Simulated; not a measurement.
# From density of states to photoemission: InSe monolayer compressed by 1 %

InSe monolayer compressed by 1 %, a = 3.960 Å in the plane. A PBEsol calculation by the program (a plane-wave cutoff of 420 eV and 12 × 12 × 1 k-points). Each shell's density of states is weighted with its atomic cross section and its angular factor (unpolarised light, analyser at 60°) and broadened (Gaussian of 0.3 eV, Lorentzian of 0.2 eV growing by 0.05 eV per eV of depth). Atoms further below the surface count less.

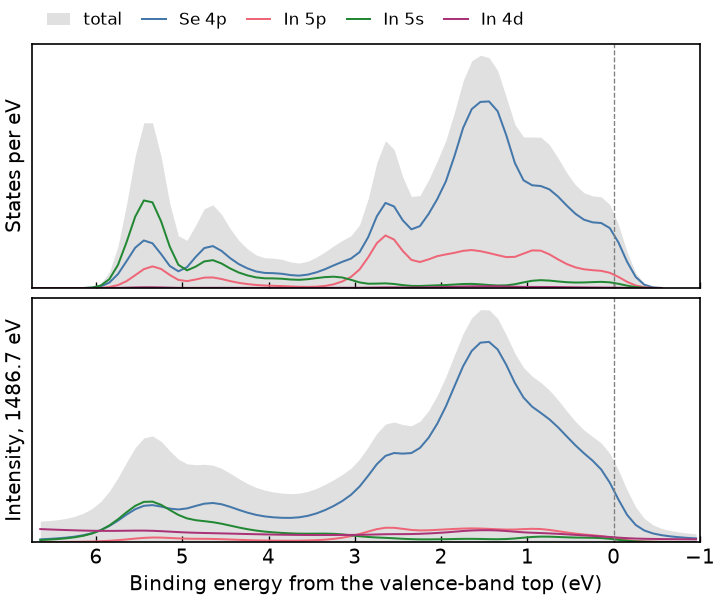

Of the filled states in the plot 19 % are In 5p, but they give 7 % of the intensity that these states yield at 1486.7 eV, since their cross section per electron is small. In the plot the spectrum peaks at 1.5 eV (Se 4p, 85 %) and 5.3 eV (a mix, In 5s first with 38 %). Another strong line lies outside the plot: In 4d at 13.6 eV. Measured levels of such inner shells lie deeper. Spin–orbit coupling, left out here, splits the In 4d line. With the lifetime broadening chosen here, its tail reaches into the plot and counts in the shares.

The levels are Kohn–Sham ones, so measured peaks can lie elsewhere, and satellites and background are missing. Spin–orbit coupling is left out; with Se and In it would split and shift some states.

The run (SCF, states at listed k-points and DOS, PBEsol, InSe, 4 atoms, k-mesh 12×12×1, cutoff 420 eV) took 9.7 s on 4 threads of Intel Xeon Platinum 8488C (Sapphire Rapids), shared host.
